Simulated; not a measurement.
# Relaxation around Au on the B site in BP

Au on the B site in BP, a crystal with space group F4̄3m: charge state +1, in a supercell of 54 atoms whose total spin moment was set to 3 μB. The atoms were relaxed with r²SCAN.

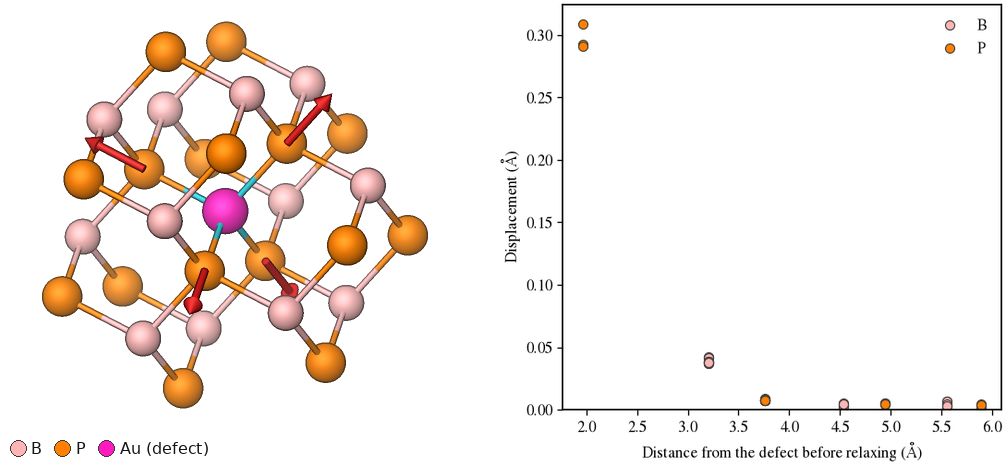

Left: the surroundings of the defect before relaxing, with arrows 5 times as long as the displacements. Right: how far each other atom moves.

The nearest neighbours of the Au atom are four P. Their distance from it grows from 1.96 to 2.26 Å on average. The largest displacement of another atom is 0.31 Å; beyond 4.8 Å, half the shortest distance between a defect and its periodic image, no atom moves by more than 0.01 Å.

Cost of the run (relaxation of atoms, r2SCAN, spin-polarised, B26P27Au, 54 atoms, charge +1, k-mesh 2×2×2, cutoff 500 eV): 5.5 min of wall time on 4 threads of Intel Xeon Platinum 8375C at 2.90GHz (Ice Lake), shared host.
